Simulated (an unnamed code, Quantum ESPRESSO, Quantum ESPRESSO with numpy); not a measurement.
# LaN: band edges in two programs, part 3 of 5

How far can the band-edge numbers of LaN be trusted? Compute them twice, with different programs.

Quantum ESPRESSO 7.5 and the unnamed code; DFT LDA, scalar-relativistic, plane waves, GBRV ultrasoft pseudopotentials (the session's first sound run).

So far. Step 2 (Ground state, Quantum ESPRESSO): At this level the gap is 1.18 eV on the k-mesh of the self-consistent run, which can miss the band edges.

### Step 4. Effective masses, Quantum ESPRESSO

Central differences along 13 directions give the curvature at each extremum. Two step lengths are used, which the caption names.

Contents of bands.in:

```
&control
  verbosity = 'high'
   calculation = 'bands'
   prefix = 'x'
   outdir = './tmp'
   pseudo_dir = './pseudo'
/
&system
  nbnd = 26
   ibrav = 0
   nat = 4
   ntyp = 2
   ecutwfc = 45.0
   ecutrho = 270.0
   occupations = 'fixed'
/
&electrons
  diago_full_acc = .true.
  diago_thr_init = 1.0d-9
   conv_thr = 1.0d-12
   mixing_beta = 0.7
   electron_maxstep = 100
/
ATOMIC_SPECIES
 La    138.9055  La.upf
 N      14.0070  N.upf
CELL_PARAMETERS angstrom
     4.359285143    0.000000000    0.000000000
     0.000000000    4.359285143    0.000000000
     0.000000000    0.000000000    3.550002378
ATOMIC_POSITIONS crystal
 La     0.500000000   0.000000000   0.284665399
 La     0.000000000   0.500000000   0.715334601
 N      0.500000000   0.500000000   0.000000000
 N      0.000000000   0.000000000   0.000000000
K_POINTS crystal
 159
   0.000000000  0.000000000  0.000000000 1
   0.005550414  0.000000000  0.000000000 1
   0.000000000  0.005550414  0.000000000 1
   0.000000000  0.000000000  0.004520003 1
   0.003924736  0.003924736  0.000000000 1
   0.003924736 -0.003924736  0.000000000 1
   0.003924736  0.000000000  0.003196125 1
   0.003924736  0.000000000 -0.003196125 1
      [... 151 more points cut here ...]
```

Started as:

```bash
> OMP_NUM_THREADS=1 mpirun -n 4 pw.x -nk 4 -in bands.in > bands.out
```

Output:

```text
[banner, memory and clock lines left out]
Program PWSCF v.7.5

     Atomic positions and unit cell read from directory:
     ./tmp/x.save/

     Message from routine setup:
     using ibrav=0 with symmetry is DISCOURAGED, use correct ibrav instead

     G-vector sticks info

     bravais-lattice index     =            0
     lattice parameter (alat)  =       8.2379  a.u.
     unit-cell volume          =     455.2561 (a.u.)^3
     number of atoms/cell      =            4
     number of atomic types    =            2
     number of electrons       =        32.00
     number of Kohn-Sham states=           26
     kinetic-energy cutoff     =      45.0000  Ry
     charge density cutoff     =     270.0000  Ry
     Exchange-correlation= SLA  PZ   NOGX NOGC
                           (   1   1   0   0   0   0   0)

     celldm(1)=   8.237855  celldm(2)=   0.000000  celldm(3)=   0.000000
     celldm(4)=   0.000000  celldm(5)=   0.000000  celldm(6)=   0.000000

     crystal axes: (cart. coord. in units of alat)
               a(1) = (   1.000000   0.000000   0.000000 )
               a(2) = (   0.000000   1.000000   0.000000 )
               a(3) = (   0.000000   0.000000   0.814354 )

     reciprocal axes: (cart. coord. in units 2 pi/alat)
               b(1) = (  1.000000  0.000000  0.000000 )
               b(2) = (  0.000000  1.000000  0.000000 )
               b(3) = (  0.000000  0.000000  1.227967 )

     PseudoPot. # 1 for La read from file:
     ./pseudo/La.upf
     Pseudo is Ultrasoft + core correction, Zval = 11.0
     Using radial grid of  995 points,  8 beta functions with:
                l(1) =   0
                l(2) =   0
                l(3) =   1
                l(4) =   1
                l(5) =   2
                l(6) =   2
                l(7) =   3
                l(8) =   3
     Q(r) pseudized with  8 coefficients,  rinner =    1.700   1.700   1.700
                                                       1.700   1.700   1.700
                                                       1.700

     PseudoPot. # 2 for N  read from file:
     ./pseudo/N.upf
     Pseudo is Ultrasoft + core correction, Zval =  5.0
     Using radial grid of  729 points,  4 beta functions with:
                l(1) =   0
                l(2) =   0
                l(3) =   1
                l(4) =   1
     Q(r) pseudized with  8 coefficients,  rinner =    0.900   0.900   0.900

     atomic species   valence    mass     pseudopotential
     La               11.00   138.90550     La( 1.00)
     N                 5.00    14.00700     N ( 1.00)

     16 Sym. Ops., with inversion, found ( 8 have fractional translation)

   Cartesian axes

     site n.     atom                  positions (alat units)
         1        La     tau(   1) = (   0.5000000   0.0000000   0.2318185  )
         2        La     tau(   2) = (   0.0000000   0.5000000   0.5825358  )
         3        N      tau(   3) = (   0.5000000   0.5000000   0.0000000  )
         4        N      tau(   4) = (   0.0000000   0.0000000   0.0000000  )

   Crystallographic axes

     site n.     atom                  positions (cryst. coord.)
         1        La     tau(   1) = (  0.5000000  0.0000000  0.2846654  )
         2        La     tau(   2) = (  0.0000000  0.5000000  0.7153346  )
         3        N      tau(   3) = (  0.5000000  0.5000000  0.0000000  )
         4        N      tau(   4) = (  0.0000000  0.0000000  0.0000000  )

     number of k points=   159
                       cart. coord. in units 2pi/alat
        k(    1) = (   0.0000000   0.0000000   0.0000000), wk =   0.0125786
        k(    2) = (   0.0055504   0.0000000   0.0000000), wk =   0.0125786
        k(    3) = (   0.0000000   0.0055504   0.0000000), wk =   0.0125786
        k(    4) = (   0.0000000   0.0000000   0.0055504), wk =   0.0125786
        k(    5) = (   0.0039247   0.0039247   0.0000000), wk =   0.0125786
        k(    6) = (   0.0039247  -0.0039247   0.0000000), wk =   0.0125786
        [...]

                       cryst. coord.
        k(    1) = (   0.0000000   0.0000000   0.0000000), wk =   0.0125786
        k(    2) = (   0.0055504   0.0000000   0.0000000), wk =   0.0125786
        k(    3) = (   0.0000000   0.0055504   0.0000000), wk =   0.0125786
        k(    4) = (   0.0000000   0.0000000   0.0045200), wk =   0.0125786
        k(    5) = (   0.0039247   0.0039247   0.0000000), wk =   0.0125786
        k(    6) = (   0.0039247  -0.0039247   0.0000000), wk =   0.0125786
        [...]

     Dense  grid:    34155 G-vectors     FFT dimensions: (  48,  48,  36)

     Smooth grid:    18601 G-vectors     FFT dimensions: (  36,  36,  30)

     Check: negative core charge=   -0.000002

     The potential is recalculated from file :
     ./tmp/x.save/charge-density

     negative rho (up, down):  1.027E-01 0.000E+00
     Starting wfcs are   48 randomized atomic wfcs

     Band Structure Calculation
     Davidson diagonalization with overlap

     Computing kpt #:     1  of    40 on this pool

     Computing kpt #:     2  of    40 on this pool

     Computing kpt #:     3  of    40 on this pool

     Computing kpt #:     4  of    40 on this pool

     Computing kpt #:     5  of    40 on this pool

     Computing kpt #:     6  of    40 on this pool

     Computing kpt #:     7  of    40 on this pool

     Computing kpt #:     8  of    40 on this pool

     Computing kpt #:     9  of    40 on this pool

     Computing kpt #:    10  of    40 on this pool

     Computing kpt #:    11  of    40 on this pool

     Computing kpt #:    12  of    40 on this pool

     Computing kpt #:    13  of    40 on this pool

     Computing kpt #:    14  of    40 on this pool

     Computing kpt #:    15  of    40 on this pool

     Computing kpt #:    16  of    40 on this pool

[...]
Computing kpt #:    33  of    40 on this pool

     Computing kpt #:    34  of    40 on this pool

     Computing kpt #:    35  of    40 on this pool

     Computing kpt #:    36  of    40 on this pool

     Computing kpt #:    37  of    40 on this pool

     Computing kpt #:    38  of    40 on this pool

     Computing kpt #:    39  of    40 on this pool

     Computing kpt #:    40  of    40 on this pool

     ethr =  1.00E-09,  avg # of iterations = 52.0

     End of band structure calculation

          k = 0.0000 0.0000 0.0000 (  2303 PWs)   bands (ev):

   -18.1688 -17.5877  -2.5529  -2.5529  -2.0334  -0.9432  -0.9432  -0.7334
     1.0012   1.9224  10.1705  12.0534  12.0534  12.1285  13.0498  13.0498
    14.4836  15.5998  15.8353  16.3885  16.8034  16.8034  16.9837  17.1036
    17.1077  17.1077

          k = 0.0056 0.0000 0.0000 (  2303 PWs)   bands (ev):

   -18.1688 -17.5878  -2.5531  -2.5528  -2.0334  -0.9438  -0.9434  -0.7334
     1.0018   1.9231  10.1707  12.0532  12.0534  12.1281  13.0494  13.0495
    14.4842  15.6002  15.8355  16.3879  16.8035  16.8039  16.9802  17.1037
    17.1076  17.1109

          k = 0.0000 0.0056 0.0000 (  2303 PWs)   bands (ev):

   -18.1688 -17.5878  -2.5531  -2.5528  -2.0334  -0.9438  -0.9434  -0.7334
     1.0018   1.9231  10.1707  12.0532  12.0534  12.1281  13.0494  13.0495
    14.4842  15.6002  15.8355  16.3879  16.8035  16.8039  16.9802  17.1037
    17.1076  17.1109

          k = 0.0000 0.0000 0.0056 (  2303 PWs)   bands (ev):

   -18.1687 -17.5877  -2.5528  -2.5528  -2.0337  -0.9433  -0.9433  -0.7338
     1.0013   1.9227  10.1708  12.0529  12.0529  12.1277  13.0497  13.0497
    14.4837  15.6003  15.8359  16.3871  16.8036  16.8036  16.9854  17.1035
    17.1078  17.1078

     [... levels at further points cut ...]
          k = 0.2253 0.1612-0.0320 (  2323 PWs)   bands (ev):

   -18.0615 -17.6748  -3.1515  -2.4769  -2.0448  -1.5362  -0.9252  -0.8849
     2.0365   2.9003  10.6701  11.5169  11.6906  11.8315  11.9160  13.2764
    15.2705  15.6356  15.8836  16.2949  16.4918  16.8889  17.1463  17.1551
    17.2714  17.5400

     XML data file, pseudopotentials, collected wavefunctions
```

This step gave:

| Quantity | Value |
| --- | --- |
| gap | 1.165 eV |
| least direct gap at the extrema | 1.434 eV |

Principal masses from central differences at 0.008 and 0.03 1/Å; none where several bands meet, where no mass tensor could be fitted or where the gap at the point is too small for a parabola; 0.04 and 0.08 1/Å away from Γ, extrapolated to zero step, since the plane-wave count jumps with k. Band extrema:

```tsv
band	point	k1	k2	k3	valleys in the zone	degeneracy	E - E_VBM (eV)	direct gap there (eV)	m1 (m_e)	m2 (m_e)	m3 (m_e)	DOS mass of one valley (m_e)	conductivity mass (m_e)	non-parabolicity (1/eV)
conduction	Γ	0	0	0	1	1	1.165	1.434	0.394	0.394	1.65	0.635	0.528	-
conduction	Γ-M 0.69	0.3453	0.3453	0	4	1	1.716	2.053	0.484	0.526	1.22	0.677	0.626	-
valence	Γ-M 0.39	0.1932	0.1932	0	4	1	0	1.927	0.465	0.984	1.09	0.793	0.734	-
```

Cartesian directions of the cell. Directional masses, by row:

```tsv
band	point	branch from the edge	offset from the edge (eV)	m along 100 (m_e)	m along 010 (m_e)	m along 001 (m_e)	m along 110 (m_e)	m along 101 (m_e)	m along 011 (m_e)	m along 111 (m_e)
conduction	Γ	1	0	0.394	0.394	1.64	0.394	0.637	0.637	0.527
conduction	Γ-M 0.69	1	0	0.693	0.693	0.526	1.22	0.598	0.598	0.846
valence	Γ-M 0.39	1	0	0.631	0.631	1.09	0.984	0.799	0.799	1.02
```

The refined gap is 1.165 eV, 11 meV under the value on the ground-state mesh, which misses an extremum. Spin–orbit coupling is left out, and with these heavy atoms it can move the edges and change the masses.

### Step 5. Transport from the interpolated bands, Quantum ESPRESSO

The bands are interpolated by star functions and summed on a fine mesh. With rigid bands and one relaxation time τ, the Seebeck coefficient is free of τ and the conductivities scale with it.

This step: DFT LDA, scalar-relativistic, plane waves, GBRV ultrasoft pseudopotentials (Quantum ESPRESSO with numpy post-processing).

This step gave:

- hole density-of-states mass at 300 K: 2 m_e, all valleys
- electron density-of-states mass at 300 K: 0.662 m_e, all valleys; rough where light
- gap used: 1.165 eV

Mean of the diagonal. The Seebeck coefficient by n-type doping:

```tsv
n-type doping (cm^-3)	300 K (μV/K)	600 K (μV/K)	900 K (μV/K)
1.0e17	-638	-729	-316
1.0e18	-440	-531	-573
3.0e18	-347	-437	-493
1.0e19	-247	-335	-392
3.0e19	-163	-244	-300
1.0e20	-88.1	-154	-205
3.0e20	-45.4	-89.3	-134
1.0e21	-25.6	-61.1	-96.4
```

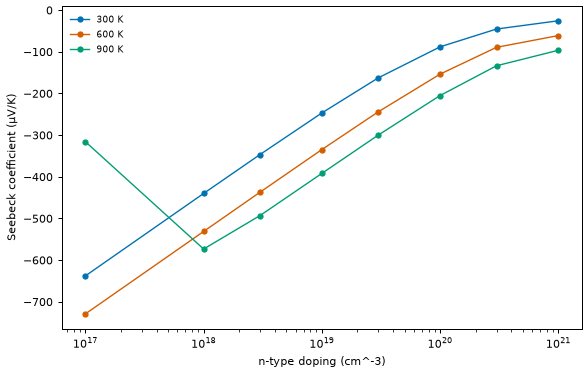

Seebeck coefficient against n-type doping.

Mean of the diagonal. Table of Seebeck coefficient by p-type doping:

```tsv
p-type doping (cm^-3)	300 K (μV/K)	600 K (μV/K)	900 K (μV/K)
1.0e17	810	893	354
1.0e18	612	695	725
3.0e18	517	600	650
1.0e19	414	497	548
3.0e19	321	403	454
1.0e20	222	300	352
3.0e20	138	210	260
1.0e21	65.8	122	167
```

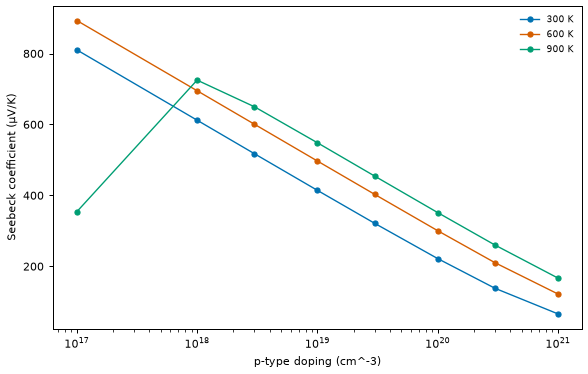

Seebeck coefficient against p-type doping.

The hot, lightly doped rows show conduction by both carriers. Its onset is set by the gap, which a semilocal level does not get right.

Settings: bands on 14×14×16 points, 2051 star functions (5 a point), sums on 77×77×96; no shift of the gap.

### Step 6. Deformation potentials, Quantum ESPRESSO

Levels of different cells share no zero. Differences between bands need none; single edges are taken against the potential at the nuclei.

Numbers from this step:

```
modulus for uniform scaling (Voigt)     : 86.2 GPa
conduction volume potential             : 4.768 eV, from the electrostatic potential at the nuclei
valence volume potential                : 1.723 eV, from the electrostatic potential at the nuclei
longitudinal constants                  : 122, 122, 95.2 GPa, along x, y and z of the run's Cartesian frame, ions relaxed
effective acoustic potentials           : 6.44, 1.8 eV, electrons and holes, as the scattering model takes them: the volume part, with a shear part where a uniaxial potential or b and d were obtained; below cubic symmetry the r.m.s. over the strain directions that were run, each counted once
bulk modulus                            : 67.2 GPa
volume deformation potential of the gap : 3.046 eV, dE_gap/dlnV
pressure coefficient of the gap         : -82.6 meV/GPa
```

Central differences at +-0.01; hydro per unit volume strain; mean over a degenerate set; potential at the nuclei: smooth potential under a Gaussian of 0.2 Å, mean over atoms; neither reference gives absolute potentials. Deformation, by row:

```tsv
strain	band	point	kx (Å⁻¹)	ky (Å⁻¹)	kz (Å⁻¹)	dE/d(strain), from the electrostatic potential at the nuclei (eV)	the same from the deepest semicore band (eV)	lowest branch less the mean (eV)	highest branch less the mean (eV)
hydro	conduction	Γ	0	0	0	4.768	-	-	-
hydro	conduction	Γ-M 0.69	-0.498	-0.498	0	1.365	-	-	-
hydro	valence	Γ-M 0.39	-0.278	-0.278	0	1.723	-	-	-
xx	conduction	Γ	0	0	0	2.828	-	-	-
xx	conduction	Γ-M 0.69	-0.498	-0.498	0	0.81	-	-	-
xx	valence	Γ-M 0.39	-0.278	-0.278	0	2.54	-	-	-
zz	conduction	Γ	0	0	0	8.657	-	-	-
zz	conduction	Γ-M 0.69	-0.498	-0.498	0	2.46	-	-	-
zz	valence	Γ-M 0.39	-0.278	-0.278	0	0.058	-	-	-
```

One per cent more volume, by uniform scaling, moves the gap of 1.17 eV by +30 meV.

(Part 3 of 5 ends here.)

[Launcher and loader lines and one remark on files are left out of these logs.]

[Logs are printed without paths, hosts, clocks, repeated set-up lines and the standing remarks that a program may print on its own settings, such as how far it seeks lower states.]

[Hosts, paths, dates, database ids (printed as entryN), source tags and the programs' standing remarks are cut or masked in the printed files.]
